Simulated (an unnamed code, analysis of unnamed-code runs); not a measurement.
# Ga2O3 (R-3c): V_Ga, q = −1

Wanted: the geometry of V_Ga at charge −1 in Ga2O3 (R-3c), and the states that it brings. We take a cell of 80 host atoms with 1 Ga taken out.

Program: the unnamed code. Level of theory: plane-wave PAW DFT, PBE; relaxation and single points of a defect supercell at fixed charge in a uniform background. Results are calculated unless marked as measured.

**1. The structure**

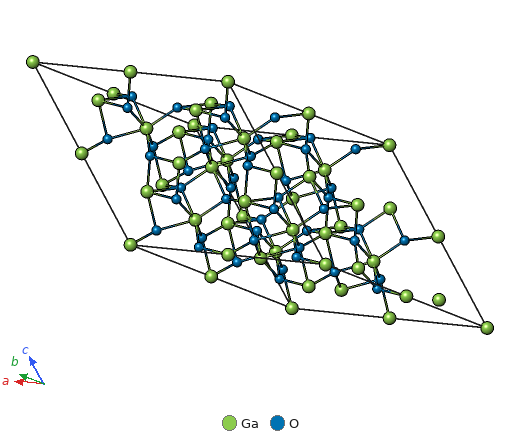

The starting structure, seen from a free direction (gallium green, oxygen blue). Bonds to atoms that aren't drawn are left out. Some periodic images of atoms are drawn too.

The cell holds 79 atoms: 31 Ga and 48 O. Its edges and angles: a = 10.798 Å, b = 10.798 Å, c = 10.798 Å, α = 55.9°, β = 55.9°, γ = 55.9°. It derives from Ga2O3 (space group R-3c). Nearest the centre at fractional (0.572, 0.572, 0.572): O35 at 1.95 Å, O66 at 1.95 Å, O57 at 1.95 Å, O39 at 2.10 Å, O68 at 2.10 Å, O60 at 2.10 Å, Ga73 at 2.88 Å, Ga11 at 2.98 Å. The cell carries charge −1.

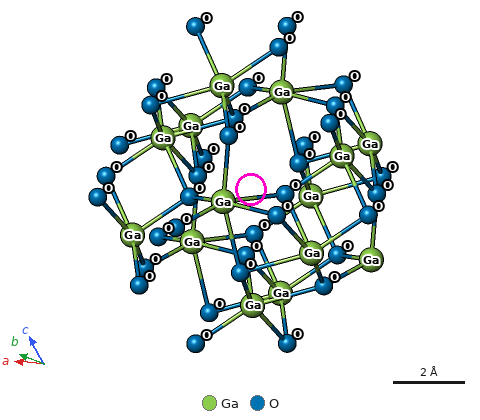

The atoms within 5 Å of the centre. A ring marks the centre wherever it is empty.

Coordinates:

```xyz
79
Lattice="5.0580 2.9202 9.0826 -5.0580 2.9202 9.0826 0.0000 -5.8404 9.0826" Properties=species:S:1:pos:R:3 pbc="T T T"
Ga    0.0000    0.0000   11.6599
Ga    0.0000    0.0000    8.7760
Ga    0.0000    0.0000    1.9640
Ga    0.0000    0.0000    4.8480
O     0.7665    1.5925    5.6766
O     0.9959   -1.4601    5.6766
O    -1.7624   -0.1324    5.6766
O    -0.7665   -1.5925    7.9473
O     1.7624    0.1324    7.9473
O    -0.9959    1.4601    7.9473
Ga    0.0000   -2.9202   16.2012
Ga    0.0000   -2.9202   13.3173
Ga    0.0000   -2.9202    6.5053
Ga    0.0000   -2.9202    9.3893
O     0.7665   -1.3277   10.2179
O     0.9959   -4.3803   10.2179
O    -1.7624   -3.0526   10.2179
O    -0.7665   -4.5127   12.4886
O     1.7624   -2.7878   12.4886
O    -0.9959   -1.4601   12.4886
Ga   -2.5290    1.4601   16.2012
Ga   -2.5290    1.4601   13.3173
Ga   -2.5290    1.4601    6.5053
Ga   -2.5290    1.4601    9.3893
O    -1.7624    3.0526   10.2179
O    -1.5331    0.0000   10.2179
O    -4.2914    1.3277   10.2179
O    -3.2955   -0.1324   12.4886
O    -0.7665    1.5925   12.4886
O    -3.5249    2.9202   12.4886
Ga   -2.5290   -1.4601   20.7425
Ga   -2.5290   -1.4601   17.8586
Ga   -2.5290   -1.4601   11.0466
Ga   -2.5290   -1.4601   13.9306
O    -1.7624    0.1324   14.7593
O    -1.5331   -2.9202   14.7593
O    -4.2914   -1.5925   14.7593
O    -3.2955   -3.0526   17.0299
O    -0.7665   -1.3277   17.0299
O    -3.5249    0.0000   17.0299
Ga    2.5290    1.4601   16.2012
Ga    2.5290    1.4601   13.3173
Ga    2.5290    1.4601    6.5053
Ga    2.5290    1.4601    9.3893
O     3.2955    3.0526   10.2179
O     3.5249    0.0000   10.2179
O     0.7665    1.3277   10.2179
O     1.7624   -0.1324   12.4886
O     4.2914    1.5925   12.4886
O     1.5331    2.9202   12.4886
Ga    2.5290   -1.4601   20.7425
Ga    2.5290   -1.4601   17.8586
Ga    2.5290   -1.4601   11.0466
Ga    2.5290   -1.4601   13.9306
O     3.2955    0.1324   14.7593
O     3.5249   -2.9202   14.7593
O     0.7665   -1.5925   14.7593
O     1.7624   -3.0526   17.0299
O     4.2914   -1.3277   17.0299
O     1.5331    0.0000   17.0299
Ga    0.0000    2.9202   20.7425
Ga    0.0000    2.9202   17.8586
Ga    0.0000    2.9202   11.0466
Ga    0.0000    2.9202   13.9306
O     0.7665    4.5127   14.7593
O     0.9959    1.4601   14.7593
O    -1.7624    2.7878   14.7593
O    -0.7665    1.3277   17.0299
O     1.7624    3.0526   17.0299
O    -0.9959    4.3803   17.0299
Ga    0.0000    0.0000   25.2838
Ga    0.0000    0.0000   22.3999
Ga    0.0000    0.0000   18.4719
O     0.7665    1.5925   19.3006
O     0.9959   -1.4601   19.3006
O    -1.7624   -0.1324   19.3006
O    -0.7665   -1.5925   21.5712
O     1.7624    0.1324   21.5712
O    -0.9959    1.4601   21.5712
```

The host's dielectric constants go in as inputs: (4.48, 4.48, 4.34) for the electrons alone, (13.08, 13.08, 18.82) with the ions, from a response run on this crystal (DFPT, PBEsol) at that run's own cell.

The cell's shortest repeat is 10.1 Å.

**2. Relaxing the atoms, PBE**

Random displacements of about 0.05 Å break the site symmetry at the start, so that the relaxation can reach a distorted minimum if there is one. Forces are taken at the zone centre alone. The cell holds 1 electron more than the neutral one, with a uniform background that keeps it neutral on the whole.

Contents of qm1.relax_smeared/input.yaml:

```yaml
crystal:
  lattice:
    - [2.52897545, 1.46010467, 4.54130801]
    - [-2.52897545, 1.46010467, 4.54130801]
    - [0.0, -2.92020929, 4.54130802]
  atoms:
    - { symbol: Ga, position: [0.85584135, 0.85584135, 0.85584135] }
    - { symbol: Ga, position: [0.64415865, 0.64415865, 0.64415865] }
    - { symbol: Ga, position: [0.14415865, 0.14415865, 0.14415865] }
    - { symbol: Ga, position: [0.35584135, 0.35584135, 0.35584135] }
    - { symbol: O, position: [0.75, 0.44690031, 0.05309969] }
    - { symbol: O, position: [0.44690031, 0.05309969, 0.75] }
    - { symbol: O, position: [0.05309969, 0.75, 0.44690031] }
    - { symbol: O, position: [0.25, 0.55309969, 0.94690031] }
    - { symbol: O, position: [0.94690031, 0.25, 0.55309969] }
    - { symbol: O, position: [0.55309969, 0.94690031, 0.25] }
  supercell: [2, 2, 2]
  defects: [{ vacancy: 72 }]
total_charge: -1
basis:
  ecutwfc: 420
  xc_grid: 2
hamiltonian:
  xc: pbe
  pseudopotentials: { kind: paw, paw: { folder: soft_1 } }
kpoints:
  mp_grid: { grid: [1, 1, 1] }
scf:
  occupations: { method: fermi_dirac, width: 0.01 }
  max_iter: 80
output:
  forces: true
  charged_corrections:
    epsilon: [4.48, 4.48, 4.34]
    static_epsilon: [13.08, 13.08, 18.82]
relax:
  f_tol: 0.01
  max_steps: 80
  random_displacement: { amplitude: 0.05, seed: 4983 }
checkpoint:
  write: "../qm1.relax_smeared.run"
  compress: false
  write_wavefunctions: true
  write_every: 100000
```

On the command line:

```
$ dft run input.yaml --threads 4 --pin off --max-ram 11304MiB --backend cpu --events-out ev --progress --plain --runs-dir out
```

Numbers of over 12 decimals in the logs are rounded to 6 here.

The log of the run:

```text
[... repeated set-up lines and file paths are left out, and long positions are rounded to six places ...]
Engine: dft, aarch64-unknown-linux-gnu
Pseudopotentials: kind: paw
Pseudopotential: Ga, paw, valence charge 13, recommended cutoff 420 eV (normal), soft_1/Ga.paw
Pseudopotential: O, paw, valence charge 6, recommended cutoff 420 eV (normal), soft_1/O.paw
Functional definition: PBE
  parameter kappa = 0.804
  parameter beta = 0.066725
  exchange = pbe_x(kappa = kappa, mu = beta*pi^2/3)
  correlation = pbe_c(beta = beta)
Crystal: 79 atoms, lattice volume = 804.916 Å³
Basis set: ecut = 420 eV, 15679 PW (Γ), exchange–correlation on 150×150×150 points (8 copies of the dense FFT grid, shifted against one another)
Bands: 425, of which v1, the nominal top of the filled ones, is band 346 counted from 1 (345 counted from 0)
Symmetry: 1 space group operations
k-points: 1
Non-local potential: Ga, projectors of the file, l = 0: 2, l = 1: 2, l = 2: 3, l = 3: 1
Non-local potential: O, projectors of the file, l = 0: 2, l = 1: 2, l = 2: 1
PAW form: soft (Blöchl's): semilocal exchange-correlation on the pseudo side does not see the compensation charge
PAW one-centre angular grid: Ga, 590 points (default); XC on 64 Gauss nodes
PAW one-centre angular grid: O, 110 points (default); XC on 64 Gauss nodes
Initial density: superposition of atomic densities (chi_scale 0.1, normalization cell, long waves kept (reshape's long-wave potential 0.44 eV rms))
Initial wavefunctions: pseudopotential atomic-orbital guess
Functional: x = pbe(κ = 0.804, μ = 0.219515), c = pbe(β = 0.066725)
SCF iter   1: F=—  HF=-144530.625355 eV  |F-HF|=—  |Δ(HF+E_count)|=         —  Δρ=1.22e-1  dr2=6.23e1  ethr=3.10e-3  ⟨swp⟩=5.0  Hψ=1345  notcnv=0  defer=36
preconditioner: auto → Resta (q_TF=auto, 2.660 Å⁻¹)  ε∞=4.4  [insulator: Δε(μ)=0.340 eV  Ē_g=18.540 eV  σ=0.010 eV  W_gap=1.00  n_scr=276 (ndim 8)  ℏωp=34.4 eV  f_vac=0.003  D(μ)=0.00/eV (n_scr^D=0)  ε∞_Penn≈4.4]
SCF iter   2: F=—  HF=-144519.449286 eV  |F-HF|=—  |Δ(HF+E_count)|=    1.12e1  Δρ=6.62e-2  dr2=2.65e1  ethr=3.10e-3  ⟨swp⟩=2.0  Hψ=793  notcnv=0  defer=73
SCF iter   3: F=—  HF=-144515.972972 eV  |F-HF|=—  |Δ(HF+E_count)|=    3.48e0  Δρ=3.88e-2  dr2=1.08e1  ethr=3.10e-3  ⟨swp⟩=2.0  Hψ=370  notcnv=0  defer=73
SCF iter   4: F=—  HF=-144515.517360 eV  |F-HF|=—  |Δ(HF+E_count)|=   4.56e-1  Δρ=4.08e-2  dr2=1.66e1  ethr=1.56e-3  ⟨swp⟩=2.0  Hψ=500  notcnv=0  defer=73
SCF iter   5: F=—  HF=-144514.754019 eV  |F-HF|=—  |Δ(HF+E_count)|=   7.63e-1  Δρ=2.55e-2  dr2=5.59e0  ethr=1.56e-3  ⟨swp⟩=2.0  Hψ=364  notcnv=0  defer=73
SCF iter   6: F=—  HF=-144514.623383 eV  |F-HF|=—  |Δ(HF+E_count)|=   1.31e-1  Δρ=2.08e-2  dr2=4.20e0  ethr=8.07e-4  ⟨swp⟩=1.0  Hψ=489  notcnv=0  defer=73
SCF iter   7: F=—  HF=-144514.557086 eV  |F-HF|=—  |Δ(HF+E_count)|=   6.63e-2  Δρ=1.85e-2  dr2=3.09e0  ethr=6.07e-4  ⟨swp⟩=1.0  Hψ=352  notcnv=0  defer=73
SCF iter   8: F=—  HF=-144514.616684 eV  |F-HF|=—  |Δ(HF+E_count)|=   5.96e-2  Δρ=2.81e-2  dr2=8.37e0  ethr=4.47e-4  ⟨swp⟩=1.0  Hψ=352  notcnv=0  defer=73  recentre
SCF iter   9: F=—  HF=-144514.540481 eV  |F-HF|=—  |Δ(HF+E_count)|=   7.62e-2  Δρ=1.43e-2  dr2=1.91e0  ethr=4.47e-4  ⟨swp⟩=1.0  Hψ=352  notcnv=0  defer=73
SCF iter  10: F=—  HF=-144514.537896 eV  |F-HF|=—  |Δ(HF+E_count)|=   2.59e-3  Δρ=1.22e-2  dr2=1.52e0  ethr=2.76e-4  ⟨swp⟩=1.0  Hψ=489  notcnv=0  defer=73
SCF iter  11: F=—  HF=-144514.521038 eV  |F-HF|=—  |Δ(HF+E_count)|=   1.69e-2  Δρ=6.76e-3  dr2=4.75e-1  ethr=2.20e-4  ⟨swp⟩=1.0  Hψ=352  notcnv=0  defer=73
SCF iter  12: F=—  HF=-144514.522215 eV  |F-HF|=—  |Δ(HF+E_count)|=   1.18e-3  Δρ=8.10e-3  dr2=6.45e-1  ethr=6.86e-5  ⟨swp⟩=1.0  Hψ=352  notcnv=0  defer=73
SCF iter  13: F=—  HF=-144514.516882 eV  |F-HF|=—  |Δ(HF+E_count)|=   5.33e-3  Δρ=5.55e-3  dr2=3.16e-1  ethr=6.86e-5  ⟨swp⟩=1.0  Hψ=352  notcnv=0  defer=73
SCF iter  14: F=—  HF=-144514.514487 eV  |F-HF|=—  |Δ(HF+E_count)|=   2.40e-3  Δρ=3.63e-3  dr2=1.34e-1  ethr=4.56e-5  ⟨swp⟩=1.0  Hψ=352  notcnv=0  defer=73
SCF iter  15: F=—  HF=-144514.513047 eV  |F-HF|=—  |Δ(HF+E_count)|=   1.44e-3  Δρ=8.43e-4  dr2=6.88e-3  ethr=1.94e-5  ⟨swp⟩=1.0  Hψ=352  notcnv=0  defer=73
SCF iter  16: F=—  HF=-144514.513137 eV  |F-HF|=—  |Δ(HF+E_count)|=   9.08e-5  Δρ=1.05e-3  dr2=1.17e-2  ethr=9.95e-7  ⟨swp⟩=1.0  Hψ=352  notcnv=0  defer=73
SCF iter  17: F=—  HF=-144514.513028 eV  |F-HF|=—  |Δ(HF+E_count)|=   1.10e-4  Δρ=4.94e-4  dr2=2.65e-3  ethr=9.95e-7  ⟨swp⟩=1.0  Hψ=352  notcnv=0  defer=73
SCF iter  18: F=—  HF=-144514.513020 eV  |F-HF|=—  |Δ(HF+E_count)|=   8.04e-6  Δρ=4.02e-4  dr2=1.39e-3  ethr=3.83e-7  ⟨swp⟩=1.0  Hψ=352  notcnv=0  defer=73
SCF iter  19: F=—  HF=-144514.513285 eV  |F-HF|=—  |Δ(HF+E_count)|=   2.65e-4  Δρ=2.37e-4  dr2=5.85e-4  ethr=2.00e-7  ⟨swp⟩=1.0  Hψ=352  notcnv=0  defer=73
SCF iter  20: F=—  HF=-144514.513277 eV  |F-HF|=—  |Δ(HF+E_count)|=   7.89e-6  Δρ=8.65e-5  dr2=8.59e-5  ethr=8.45e-8  ⟨swp⟩=1.0  Hψ=352  notcnv=0  defer=73
SCF iter  21: F=—  HF=-144514.513276 eV  |F-HF|=—  |Δ(HF+E_count)|=   1.24e-6  Δρ=4.39e-5  dr2=2.23e-5  ethr=1.24e-8  ⟨swp⟩=1.0  Hψ=352  notcnv=0  defer=73
SCF iter  22: F=—  HF=-144514.513275 eV  |F-HF|=—  |Δ(HF+E_count)|=   4.39e-7  Δρ=3.11e-5  dr2=1.19e-5  ethr=3.23e-9  ⟨swp⟩=1.0  Hψ=352  notcnv=0  defer=73
SCF iter  23: F=—  HF=-144514.513275 eV  |F-HF|=—  |Δ(HF+E_count)|=   2.50e-7  Δρ=1.74e-5  dr2=3.54e-6  ethr=1.73e-9  ⟨swp⟩=1.0  Hψ=352  notcnv=0  defer=73
SCF iter  24: F=—  HF=-144514.513275 eV  |F-HF|=—  |Δ(HF+E_count)|=   6.87e-9  Δρ=2.01e-5  dr2=4.92e-6  ethr=3.61e-10  ⟨swp⟩=3.0  Hψ=1077  notcnv=0
SCF iter  25: F=-144514.513274 eV  HF=-144514.513275 eV  |F-HF|=1.25e-6  |Δ(HF+E_count)|=   4.52e-8  Δρ=1.11e-5  dr2=1.36e-6  ethr=3.61e-10  ⟨swp⟩=2.0  Hψ=1081  notcnv=0
SCF 1 converged in 25 iterations: F = -144514.513274 eV  dr2 = 1.36e-6
  greatest PAW one-centre occupation: 0.998 electrons in one spin orbital (limit 2), on the Ga atom at site 32 (counted from 0), in its partial waves of l = 2
relax step   1: F+E_penalty+E_count = -144514.51327352 eV  Δ(F+E_penalty+E_count) = +0.000e0 eV  max|allowed force component| = 2.543e0 eV/Å  Δτ_max = 0.0000 Å  (25 SCF iters, dr2 threshold 2.50e-6 eV, accepted)
[... the SCF cycles and remarks between the steps are left out from here to the last step ...]
relax step   2: F+E_penalty+E_count = -144516.51529649 eV  Δ(F+E_penalty+E_count) = -2.002e0 eV  max|allowed force component| = 1.593e0 eV/Å  Δτ_max = 0.1335 Å  (14 SCF iters, dr2 threshold 1.00e-4 eV, accepted)
relax step   3: F+E_penalty+E_count = -144517.49870848 eV  Δ(F+E_penalty+E_count) = -9.834e-1 eV  max|allowed force component| = 1.557e-1 eV/Å  Δτ_max = 0.1215 Å  (18 SCF iters, dr2 threshold 1.00e-4 eV, accepted)
relax step   4: F+E_penalty+E_count = -144517.51769542 eV  Δ(F+E_penalty+E_count) = -1.899e-2 eV  max|allowed force component| = 7.244e-2 eV/Å  Δτ_max = 0.0441 Å  (19 SCF iters, dr2 threshold 1.52e-6 eV, accepted)
relax step   5: F+E_penalty+E_count = -144517.52362076 eV  Δ(F+E_penalty+E_count) = -5.925e-3 eV  max|allowed force component| = 2.203e-2 eV/Å  Δτ_max = 0.0203 Å  (17 SCF iters, dr2 threshold 3.28e-7 eV, accepted)
SCF iter   1: F=—  HF=-144517.523894 eV  |F-HF|=—  |Δ(HF+E_count)|=         —  Δρ=7.47e-4  dr2=4.97e-3  ethr=6.18e-6  ⟨swp⟩=4.0  Hψ=700  notcnv=0  defer=69
SCF iter   2: F=—  HF=-144517.523619 eV  |F-HF|=—  |Δ(HF+E_count)|=   2.75e-4  Δρ=3.20e-4  dr2=1.08e-3  ethr=7.19e-7  ⟨swp⟩=1.0  Hψ=489  notcnv=0  defer=69
SCF iter   3: F=—  HF=-144517.523640 eV  |F-HF|=—  |Δ(HF+E_count)|=   2.08e-5  Δρ=2.05e-4  dr2=5.20e-4  ethr=1.56e-7  ⟨swp⟩=2.0  Hψ=557  notcnv=0  defer=69
SCF iter   4: F=—  HF=-144517.523648 eV  |F-HF|=—  |Δ(HF+E_count)|=   8.40e-6  Δρ=1.20e-4  dr2=1.66e-4  ethr=7.52e-8  ⟨swp⟩=1.0  Hψ=356  notcnv=0  defer=69
SCF iter   5: F=—  HF=-144517.523644 eV  |F-HF|=—  |Δ(HF+E_count)|=   4.33e-6  Δρ=6.37e-5  dr2=4.96e-5  ethr=2.39e-8  ⟨swp⟩=2.0  Hψ=377  notcnv=0  defer=69
SCF iter   6: F=—  HF=-144517.523906 eV  |F-HF|=—  |Δ(HF+E_count)|=   2.62e-4  Δρ=4.28e-5  dr2=2.42e-5  ethr=7.16e-9  ⟨swp⟩=2.0  Hψ=474  notcnv=0  defer=69
SCF iter   7: F=—  HF=-144517.523905 eV  |F-HF|=—  |Δ(HF+E_count)|=   8.61e-7  Δρ=3.48e-5  dr2=1.63e-5  ethr=3.49e-9  ⟨swp⟩=1.0  Hψ=356  notcnv=0  defer=69
SCF iter   8: F=—  HF=-144517.523904 eV  |F-HF|=—  |Δ(HF+E_count)|=   1.21e-6  Δρ=2.65e-5  dr2=8.60e-6  ethr=2.35e-9  ⟨swp⟩=1.0  Hψ=356  notcnv=0  defer=69
SCF iter   9: F=—  HF=-144517.523903 eV  |F-HF|=—  |Δ(HF+E_count)|=   5.01e-7  Δρ=1.92e-5  dr2=4.31e-6  ethr=1.24e-9  ⟨swp⟩=2.0  Hψ=361  notcnv=0  defer=69
SCF iter  10: F=—  HF=-144517.523903 eV  |F-HF|=—  |Δ(HF+E_count)|=   1.92e-7  Δρ=1.13e-5  dr2=1.38e-6  ethr=6.23e-10  ⟨swp⟩=2.0  Hψ=607  notcnv=0  defer=69
SCF iter  11: F=—  HF=-144517.523903 eV  |F-HF|=—  |Δ(HF+E_count)|=   9.75e-8  Δρ=7.63e-6  dr2=6.65e-7  ethr=2.00e-10  ⟨swp⟩=2.0  Hψ=472  notcnv=0  defer=69
SCF iter  12: F=—  HF=-144517.523903 eV  |F-HF|=—  |Δ(HF+E_count)|=   3.17e-8  Δρ=5.47e-6  dr2=3.47e-7  ethr=9.61e-11  ⟨swp⟩=1.0  Hψ=356  notcnv=0  defer=69
SCF iter  13: F=—  HF=-144517.523903 eV  |F-HF|=—  |Δ(HF+E_count)|=   2.06e-8  Δρ=4.00e-6  dr2=1.73e-7  ethr=5.01e-11  ⟨swp⟩=1.0  Hψ=356  notcnv=0  defer=69
SCF iter  14: F=-144517.523903 eV  HF=-144517.523903 eV  |F-HF|=7.27e-8  |Δ(HF+E_count)|=   1.28e-8  Δρ=2.67e-6  dr2=7.90e-8  ethr=1.45e-11  ⟨swp⟩=4.0  Hψ=1262  notcnv=0
SCF 6 converged in 14 iterations: F = -144517.523903 eV  dr2 = 7.90e-8
relax step   6: F+E_penalty+E_count = -144517.52390298 eV  Δ(F+E_penalty+E_count) = -2.822e-4 eV  max|allowed force component| = 6.210e-3 eV/Å  Δτ_max = 0.0031 Å  (14 SCF iters, accepted)
NSCF: frozen V_eff on 1 k-points
the band table was solved once a step of the walk had ended and its energy, with any forces and stress, was formed, with the checks that follow a solve (1501 applications of the Hamiltonian). They found nothing against the state; [...]
SCF converged after 14 iterations
Free energy (F): -144517.523903 eV
Harris-Foulkes:  -144517.523903 eV  (|F-HF|=7.27e-8)
Internal energy: -144517.496018 eV  (E = F + TS)
E sigma→0 (E₀):  -144517.509960 eV
Entropy (-TS):   -0.027885 eV (-0.353 meV/atom)
Fermi energy:    8.343914 eV
--- Per-component energies (eV) ---
  E_band       = -540.941677
  E_kinetic    = 11583.260499
  E_local      = -53131.533475  (includes V_loc(G=0)·N_el)
  E_nonlocal   = -159.375797
  E_hartree    = 31253.778298
  E_xc         = -5352.499971
  E_vxc        = -6073.793912  (∫ρ·V_xc dr)
  E_paw        = -69877.173795  (= ΣΔE_a)
  E_vpaw       = -15267.082837  (= ΣTr[D̂ρ^β])
  E_aug_tail   = 0.030438  (compensation charges beyond the density's cutoff)
  E_ewald      = -58833.982214
  E_smearing   = -0.027885  (= −TS)
  E_closure    = 0.000000  (closes the sum)
  E_deformation_potential = -17.513976  (in the stress; not in F)
  Σ components = -144517.523903   (vs F -144517.523903, Δ=0.00e0)
--- Forces (eV/Å), atoms counted from 1 ---
  atom   1  Ga    -0.00051784    -0.00071028     0.00053403
  atom   2  Ga    -0.00066940     0.00107460     0.00114793
  [... 8 atoms left out ...]
  atom  11  Ga    -0.00209887     0.00359630     0.00176176
  [... 9 atoms left out ...]
  atom  21  Ga     0.00422314     0.00060200     0.00621043
  [... 13 atoms left out ...]
  atom  35  O      0.00057036     0.00194471    -0.00098215
  [... 3 atoms left out ...]
  atom  39  O     -0.00216201    -0.00255120    -0.00241721
  [... 1 atom left out ...]
  atom  41  Ga    -0.00187549    -0.00352409     0.00422228
  [... 15 atoms left out ...]
  atom  57  O     -0.00137723    -0.00203040    -0.00271424
  [... 2 atoms left out ...]
  atom  60  O      0.00308411     0.00020138    -0.00133823
  [... 5 atoms left out ...]
  atom  66  O     -0.00081734    -0.00232717    -0.00047481
  [... 1 atom left out ...]
  atom  68  O     -0.00289298     0.00279475    -0.00352201
  [... 4 atoms left out ...]
  atom  73  Ga     0.00019254     0.00081972    -0.00264129
  [... 6 atoms left out ...]
  max |Σ_I F_I| component: 2.49e-5 eV/Å
--- Charged-cell corrections in eV (Makov–Payne, q = -1.000 e, ε = [13.080, 13.080, 18.820]) ---
  F (periodic)     = -144517.523903  (uncorrected; the corrections below are reported, never added to it)
  E_corr1          = +0.151250  (monopole, q²α_M/2ε̄L, of the cell on which ε is isotropic)
  F Makov-Payne    = -144517.372653  (F + E_corr1; no measured alignment; for a localised charge, not one spread in a band: unchecked)
  no potential alignment in this run, which stands beside a crystal: run the host's input off dft write-host-input, and read the two finished runs by dft place-levels (neither reads a slab, a wire or a sheet, whose cell leaves a vacuum)
--- Band table (eV) ---
  k-point 0: bands = ["-10.4572", "-9.6855", "-9.6496", "-9.6335", [... 417 left out ...] "19.9116", "19.9121", "20.0460", "20.0463"]
--- Relaxed structure (6 steps of the walk, 6 accepted, 0 SCFs on fresh bases) ---
  F+E_penalty+E_count = -144517.52390298 eV   max|allowed force component| = 6.210e-3 eV/Å
  atoms:
    - { symbol: Ga, position: [0.427776, 0.428114, 0.427781] }
    - { symbol: Ga, position: [0.320324, 0.320680, 0.320351] }
    [... 8 atoms left out ...]
    - { symbol: Ga, position: [0.433073, 0.437420, 0.911867] }
    [... 9 atoms left out ...]
    - { symbol: Ga, position: [0.437066, 0.912152, 0.433099] }
    [... 13 atoms left out ...]
    - { symbol: O, position: [0.359498, 0.740455, 0.519485] }
    [... 3 atoms left out ...]
    - { symbol: O, position: [0.467905, 0.633077, 0.787968] }
    [... 1 atom left out ...]
    - { symbol: Ga, position: [0.911821, 0.433433, 0.437089] }
    [... 15 atoms left out ...]
    - { symbol: O, position: [0.519454, 0.359872, 0.740133] }
    [... 2 atoms left out ...]
    - { symbol: O, position: [0.787916, 0.468239, 0.632759] }
    [... 5 atoms left out ...]
    - { symbol: O, position: [0.740156, 0.519800, 0.359481] }
    [... 1 atom left out ...]
    - { symbol: O, position: [0.632733, 0.788276, 0.467934] }
    [... 4 atoms left out ...]
    - { symbol: Ga, position: [0.671521, 0.671859, 0.671548] }
    [... 6 atoms left out ...]
```

Elapsed: 1.9 min, on 4 threads of Arm Neoverse V1, shared host; peak memory 1.4 GiB.

(Part 1 of 2 ends here.)

[Logs are printed without paths, hosts, clocks, repeated set-up lines and the standing remarks that a program may print on its own settings, such as how far it seeks lower states.]

[Hosts, paths, dates, database ids (printed as entryN), source tags and the programs' standing remarks are cut or masked in the printed files.]

[A defect's name tells the site on which it was built; relaxed atoms can leave that site.]

[For some hosts the program warned that the k-mesh of the response run may be too coarse for force constants and the static dielectric constant; such warnings are not shown here.]
